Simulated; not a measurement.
# V_Se in ZnSe: formation energy and charge states

A Se vacancy (V_Se) in ZnSe (F4̄3m), in a supercell of 54 atoms, by PBEsol, at geometries from r²SCAN. Zero on the horizontal axis is the valence edge.

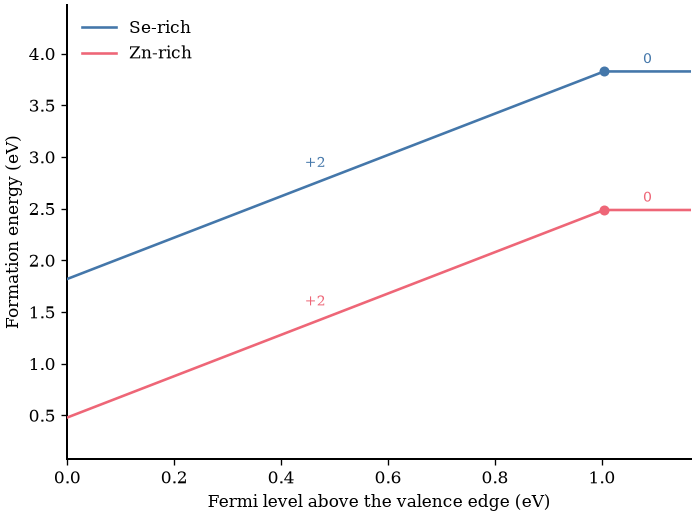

From the valence edge to the conduction edge the lowest charge state goes +2 → 0. The transition level is ε(+2/0) = 1.00 eV, counted from the valence edge. +1 is never the lowest state: the defect goes from +2 straight to 0, which is called negative-U behaviour. ε(+2/0) lies so close to a band edge that a cell of 54 atoms can't tell it from a shallow level. Going from Se-rich to Zn-rich conditions lowers all formation energies by 1.34 eV and leaves the transition levels where they are. Compounds other than the host aren't considered in these limits. Charge states from +2 to −1 were run. Charged states carry corrections for the periodic images and the potential's zero, of up to 0.39 eV. The gap of 1.17 eV is that of PBEsol, which is as a rule too small; with a hybrid functional levels can move by several tenths of an eV too.

Unless a measurement is named, the values are calculated.

Measured cost of this study's runs, whether or not they are used above, on shared hosts:

| run | level | formula | atoms | charge | k-mesh | cutoff | hardware | wall time |
| --- | --- | --- | --- | --- | --- | --- | --- | --- |
| SCF and fields at the nuclei | PBEsol, spin-polarised | Zn27Se26 | 53 | -1 | 2×2×2 | 420 eV | 1 × NVIDIA H100 80GB HBM3 with 6 threads of AMD EPYC 7R13 (Zen 3) | 21 s |
| SCF | PBEsol | Zn27Se26 | 53 | 0 | 2×2×2 | 420 eV | 1 × NVIDIA H100 80GB HBM3 with 6 threads of AMD EPYC 7R13 (Zen 3) | 9.2 s |
| SCF and fields at the nuclei | PBEsol, spin-polarised | Zn27Se26 | 53 | +1 | 2×2×2 | 420 eV | 1 × NVIDIA H100 80GB HBM3 with 6 threads of AMD EPYC 7R13 (Zen 3) | 20 s |
| SCF | PBEsol | Zn27Se26 | 53 | +2 | 2×2×2 | 420 eV | 1 × NVIDIA H100 80GB HBM3 with 6 threads of AMD EPYC 7R13 (Zen 3) | 9.9 s |
| SCF and bands | PBEsol | ZnSe | 2 | 0 | 6×6×6 | 420 eV | 6 threads of AMD EPYC 7R13 (Zen 3) | 1.4 s |
| place-levels (post-processing) | PBEsol | Zn27Se26 | 53 | 0 | – | – | 6 threads of AMD EPYC 7R13 (Zen 3) | 0.2 s |

Each time is that of one step. Some steps read the files of earlier runs, which need not all be listed here.
